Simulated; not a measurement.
**Work function of Fe(111): what the settings cost and change**

Aim: the work function of Fe(111) across levels of theory at one geometry.

Calculated with an electronic-structure code; plane-wave DFT, PBE, built-in PAW, in the first sound run; inputs show where later runs differ.

Experimental background.

“Anisotropic work function of elemental crystals” (2019, arxiv:1902.07811) quotes from earlier work for Fe (clean (111) face, a compiled value): work function (clean (111) face, a compiled value) 4.81 eV.

This is a report of a sequence of runs, with most program output left out.

**1. Set-up**

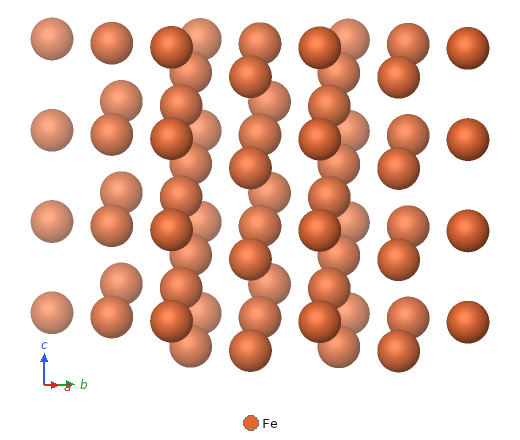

Start, viewed from the side, with the c axis up; iron orange. 2×2×1 cells are drawn. Some periodic images of atoms are drawn too.

The cell holds 11 atoms: 11 Fe. Cell: a = 4.059 Å, b = 4.059 Å, c = 26.285 Å, α = 90.0°, β = 90.0°, γ = 60.0°. Vacuum lies along c.

**2. Slab, setting PBE, built-in PAW (420 eV)**

A work function rests on the faint tail of the density, so the SCF threshold is tight. PBE on the default files comes first; the next runs keep the geometry and change functional or files, each at the cutoff that its files recommend; a relaxation and, for heavy metals, spin-orbit coupling close the ladder.

input.yaml

```yaml
crystal:
  lattice:
    - [4.058792924, 0.0, 0.0]
    - [2.029396462, 3.5150177809, 0.0]
    - [0.0, 0.0, 26.2849763629]
  atoms:
    - { symbol: Fe, position: [0.6666666667, 0.6666666667, 0.3424009166], spin: 2.5 }
    - { symbol: Fe, position: [0.0, 0.0, 0.3739207333], spin: 2.5 }
    - { symbol: Fe, position: [0.3333333333, 0.3333333333, 0.40544055], spin: 2.5 }
    - { symbol: Fe, position: [0.6666666667, 0.6666666667, 0.4369603666], spin: 2.5 }
    - { symbol: Fe, position: [0.0, 0.0, 0.4684801833], spin: 2.5 }
    - { symbol: Fe, position: [0.3333333333, 0.3333333333, 0.5], spin: 2.5 }
    - { symbol: Fe, position: [0.6666666667, 0.6666666667, 0.5315198167], spin: 2.5 }
    - { symbol: Fe, position: [0.0, 0.0, 0.5630396334], spin: 2.5 }
    - { symbol: Fe, position: [0.3333333333, 0.3333333333, 0.59455945], spin: 2.5 }
    - { symbol: Fe, position: [0.6666666667, 0.6666666667, 0.6260792667], spin: 2.5 }
    - { symbol: Fe, position: [0.0, 0.0, 0.6575990834], spin: 2.5 }
magnetization:
  spin_polarized: true
kpoints:
  mp_grid: { grid: [12, 12, 1] }
hamiltonian:
  xc: pbe
scf:
  occupations: { method: fermi_dirac, width: 0.1 }
  convergence: { dr2_threshold: 1.0e-09 }
efield:
  axis: 3
  dipole_correction: true
  ramp_position: 0.97
  ramp_width: 0.06
output:
  write_potential: true
  write_density: true
  volumetric_format: npy
  elf: true
```

Launch:

```sh
$ dft run input.yaml --threads 4 --pin off --max-ram 6144MiB --backend cpu --events-out ev --progress --plain --runs-dir out
```

Wall time 5 min (4 threads of Arm Neoverse N1, shared host); peak memory 2.3 GiB.

This step gave:

```
energy at zero smearing   : -49280.1951 eV
total moment              : 28.00 μB
work function, upper face : 3.871 eV
```

Running mean over 0.8285 Å of the planar mean; the ramp of the sawtooth is left out. The electron's electrostatic potential energy less the Fermi level by z:

```csv
z (Å),electron's electrostatic potential energy less the Fermi level (eV)
4,3.87
5,3.87
6,3.85
7,3.67
8,1.65
9,-7.05
10,-9.45
11,-9.48
12,-9.43
13,-9.41
14,-9.42
15,-9.47
16,-9.47
17,-8.60
18,-0.454
19,3.49
20,3.83
21,3.87
22,3.87
23,3.87
```

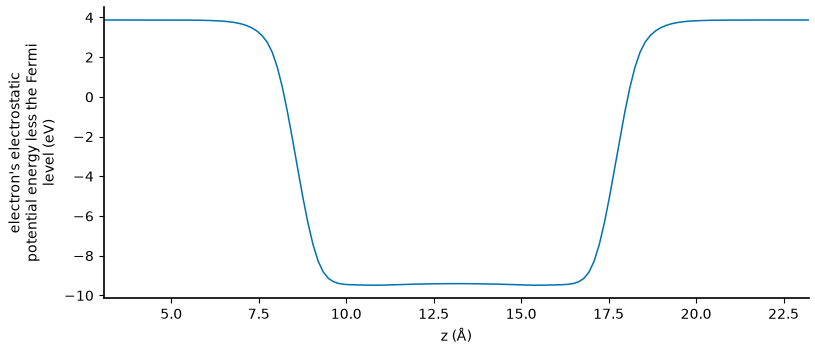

Electron's electrostatic potential energy less the Fermi level, plotted against z.

Site moment by atom:

```csv
atom,site moment (μB)
Fe1,2.91
Fe2,2.49
Fe3,2.58
Fe4,2.41
Fe5,2.38
Fe6,2.35
Fe7,2.38
Fe8,2.41
Fe9,2.58
Fe10,2.49
Fe11,2.91
```

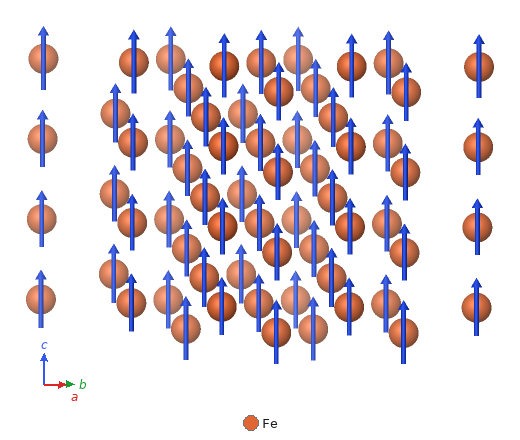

Site moment as arrows, the longest 2.91 μB. Up and down stand for the sign. Arrows give size and sign along the axis of quantisation, drawn up and down the page. 2×2×1 cells are drawn. Some periodic images of atoms are drawn too.

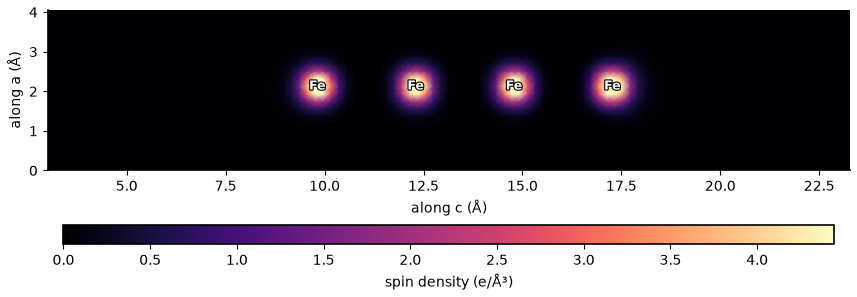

Spin density in the ca plane at fractional y = 0.000, with atoms of Fe within 0.2 Å of it. The map starts off the cell's origin, so that atoms lie inside it. The far vacuum is left out of the map.

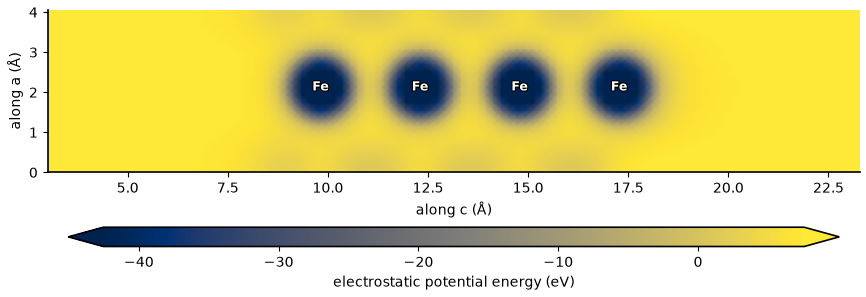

Electrostatic potential energy in the ca plane at fractional y = 0.000, with atoms of Fe within 0.2 Å of it. With pseudopotentials it is smooth inside the atoms' cores, unlike the true potential. The map starts off the cell's origin, so that atoms lie inside it. The far vacuum is left out of the map.

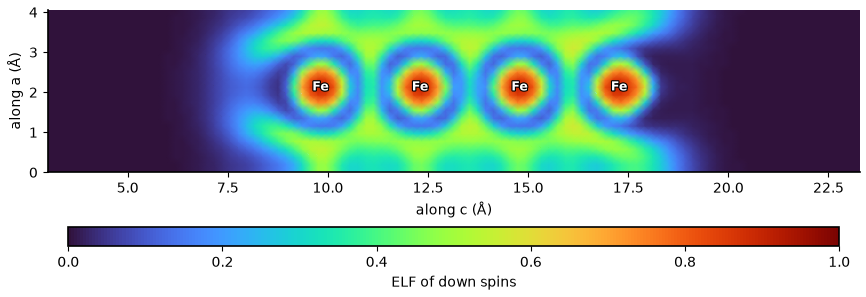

ELF of down spins in the ca plane at fractional y = 0.000, with atoms of Fe within 0.2 Å of it. It is the smooth field of the valence electrons, not physical close to the nuclei. The map starts off the cell's origin, so that atoms lie inside it. The far vacuum is left out of the map.

The work function is 3.871 eV.

**3. Slab**

This step: plane-wave DFT, LDA, built-in PAW.

Edit input.yaml of step 2 so:

```diff
@@ -22,3 +22,3 @@
 hamiltonian:
-  xc: pbe
+  xc: lda
 scf:
@@ -35,2 +35 @@
   volumetric_format: npy
-  elf: true
```

It took 6 min on 4 threads; peak memory 2.3 GiB; 18 min of CPU time.

The work function is 4.222 eV, +0.351 eV from the run “PBE, built-in PAW (420 eV)”, at 1.0 times its CPU time.

**4. Run**

This step: plane-wave DFT, PBEsol, built-in PAW.

Edit input.yaml of step 3 so:

```diff
@@ -22,3 +22,3 @@
 hamiltonian:
-  xc: lda
+  xc: pbesol
 scf:
```

Wall time 4.8 min (4 threads); peak memory 2.3 GiB.

The work function is 3.958 eV, +0.087 eV from the run “PBE, built-in PAW (420 eV)”, at 0.94 times its CPU time.

**5. Slab**

This step: plane-wave DFT, RPBE, built-in PAW.

Edit input.yaml of step 4 so:

```diff
@@ -22,3 +22,3 @@
 hamiltonian:
-  xc: pbesol
+  xc: rpbe
 scf:
```

Run time: 5.1 min. Hardware: 4 threads; peak memory 2.3 GiB.

The work function is 3.706 eV, -0.165 eV from the run “PBE, built-in PAW (420 eV)”, at 0.99 times its CPU time.

**6. Run**

This step: plane-wave DFT, r2SCAN, built-in PAW.

Edit input.yaml of step 5 so:

```diff
@@ -22,3 +22,3 @@
 hamiltonian:
-  xc: rpbe
+  xc: r2scan
 scf:
```

It took 14 min on 4 threads; peak memory 3.4 GiB; 48 min of CPU time.

The work function is 3.667 eV, -0.204 eV from the run “PBE, built-in PAW (420 eV)”, at 2.8 times its CPU time.

**7. Slab**

This step: plane-wave DFT, PBE, JTH PAW.

Edit input.yaml of step 6 so:

```diff
@@ -22,3 +22,4 @@
 hamiltonian:
-  xc: r2scan
+  xc: pbe
+  pseudopotentials: { kind: paw, source: jth }
 scf:
```

Run time: 22 min. Hardware: 4 threads; peak memory 5.1 GiB; 79 min of CPU time.

The work function is 3.874 eV, +0.003 eV from the run “PBE, built-in PAW (420 eV)”, at 4.7 times its CPU time.

**8. Run**

This step: plane-wave DFT, PBE, norm-conserving.

Edit input.yaml of step 7 so:

```diff
@@ -23,3 +23,3 @@
   xc: pbe
-  pseudopotentials: { kind: paw, source: jth }
+  pseudopotentials: { kind: nc }
 scf:
```

The job ended after 16 min (4 threads; peak memory 5.3 GiB).

The work function is 3.868 eV, -0.003 eV from the run “PBE, built-in PAW (420 eV)”, at 3.8 times its CPU time.

**9. Slab**

This step: plane-wave DFT, LDA, norm-conserving.

Edit input.yaml of step 8 so:

```diff
@@ -22,3 +22,3 @@
 hamiltonian:
-  xc: pbe
+  xc: lda
   pseudopotentials: { kind: nc }
```

Run time: 16 min. Hardware: 4 threads; peak memory 5.2 GiB.

The work function is 4.201 eV, +0.330 eV from the run “PBE, built-in PAW (420 eV)”, at 3.8 times its CPU time.

**10. Run, setting PBE, all layers relaxed**

This step: plane-wave DFT, PBE, built-in PAW.

Edit input.yaml of step 9 so:

```diff
@@ -22,4 +22,3 @@
 hamiltonian:
-  xc: lda
-  pseudopotentials: { kind: nc }
+  xc: pbe
 scf:
@@ -32,2 +31,5 @@
   ramp_width: 0.06
+relax:
+  f_tol: 0.01
+  max_steps: 40
 output:
```

It took 13 min on 4 threads; peak memory 1.9 GiB; 52 min of CPU time.

The relaxation took 5 steps and lowered the energy by 0.25 eV; the largest force on the free atoms ends at 0.0020 eV/Å.

The work function is 3.958 eV, +0.087 eV from the run “PBE, built-in PAW (420 eV)”, at 3.1 times its CPU time.

**11. Side by side**

Times are for 4 threads of Arm Neoverse N1, shared host. The runs compared:

```csv
no.,setting,"work function, upper face (eV)",time,memory (GiB)
1,"PBE, built-in PAW (420 eV)",3.871,5 min,2.3
2,"LDA, built-in PAW (420 eV)",4.222,6 min,2.3
3,"PBEsol, built-in PAW (420 eV)",3.958,4.8 min,2.3
4,"RPBE, built-in PAW (420 eV)",3.706,5.1 min,2.3
5,"r2SCAN, built-in PAW (500 eV)",3.667,14 min,3.4
6,"PBE, JTH PAW (1320 eV)",3.874,22 min,5.1
7,"PBE, norm-conserving (1225 eV)",3.868,16 min,5.3
8,"LDA, norm-conserving (1225 eV)",4.201,16 min,5.2
9,"PBE, all layers relaxed",3.958,13 min,1.9
```

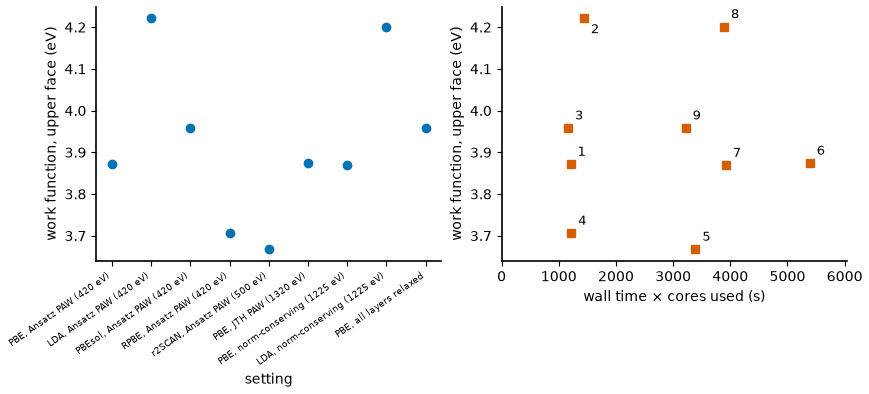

The series as plots; the last panel sets the first result against cost, with the runs numbered as in the table.

**12. The same run with other settings**

An input spoilt on purpose, to show how the run answers: it repeats the earlier run “PBE, built-in PAW (420 eV)” with efield.ramp_width from 0.06 to 0.9, and scf.max_iter set to 60; its output block differs too.

Edit input.yaml of step 10 so:

```diff
@@ -26,2 +26,3 @@
   convergence: { dr2_threshold: 1.0e-09 }
+  max_iter: 60
 efield:
@@ -30,6 +31,3 @@
   ramp_position: 0.97
-  ramp_width: 0.06
-relax:
-  f_tol: 0.01
-  max_steps: 40
+  ramp_width: 0.9
 output:
```

The job ended after 0.47 s (4 threads; peak memory 0.89 GiB).

The input was rejected at the start.

The program's message: “Error: efield: ion 0 (Fe) at fractional coordinate 0.3424 along the field axis lies inside the sawtooth ramp with 2 of the planes that the density is read on at each end, [0.9589, 0.8811] — the ramp m …”

The fault put into the input: a ramp so wide that it reaches the atoms.

**13. What came out**

```
work function, PBE, built-in PAW (420 eV)    : 3.871 eV
work function, LDA, built-in PAW (420 eV)    : 4.222 eV
work function, r2SCAN, built-in PAW (500 eV) : 3.667 eV
work function, PBE, all layers relaxed     : 3.958 eV
```

PBE on the default files gives 3.87 eV, and the settings tried spread the value from 3.67 to 4.22 eV. At one geometry LDA lies 0.35 eV above PBE. The choice of pseudopotentials moves the PBE value by 0.005 eV. Relaxing the layers changes it by +0.087 eV. The ladder's slabs use the tabulated experimental lattice constant (two decimals; a low-temperature value for the alkali metals). The magnetic order is the one reached from the typed start; other orders were not compared.

Comparison with the measured values:

| quantity | measured | PBE, built-in PAW (420 eV) | LDA, built-in PAW (420 eV) | PBEsol, built-in PAW (420 eV) | RPBE, built-in PAW (420 eV) | r2SCAN, built-in PAW (500 eV) | LDA, norm-conserving (1225 eV) | PBE, all layers relaxed |
| --- | --- | --- | --- | --- | --- | --- | --- | --- |
| work function (clean (111) face, a compiled value) (eV) | 4.81 | 3.87 (-0.94 eV) | 4.22 (-0.59 eV) | 3.96 (-0.85 eV) | 3.71 (-1.10 eV) | 3.67 (-1.14 eV) | 4.20 (-0.61 eV) | 3.96 (-0.85 eV) |

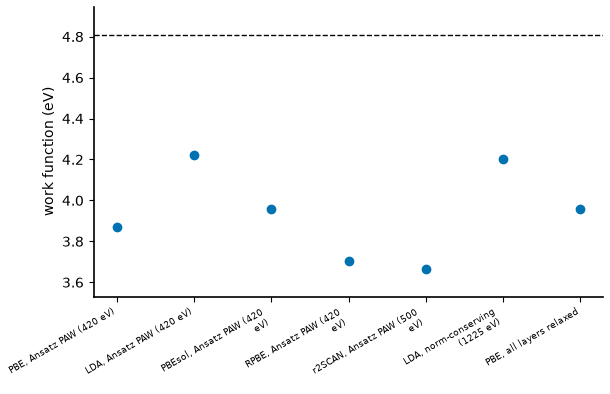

The work function by level; the dashed line is the measured value.

Measured values from arxiv:1902.07811 (2019).

How well it matches: For the work function, of the levels listed nearest comes LDA, built-in PAW (420 eV) (-0.59 eV, a clear miss) and farthest r2SCAN, built-in PAW (500 eV) (-1.14 eV, a clear miss). The grades are ours: good and fair within 3 and 7 % for the work function.

[Logs are printed without paths, hosts, clocks, repeated set-up lines and the standing remarks that a program may print on its own settings, such as how far it seeks lower states.]

[Hosts, paths, dates, database ids (printed as entryN), source tags and the programs' standing remarks are cut or masked in the printed files.]

[Maps of the electrostatic potential energy from the program leave out the sawtooth potential of an applied field or a dipole correction, so their vacuum need not be flat; planar profiles and work functions include it.]
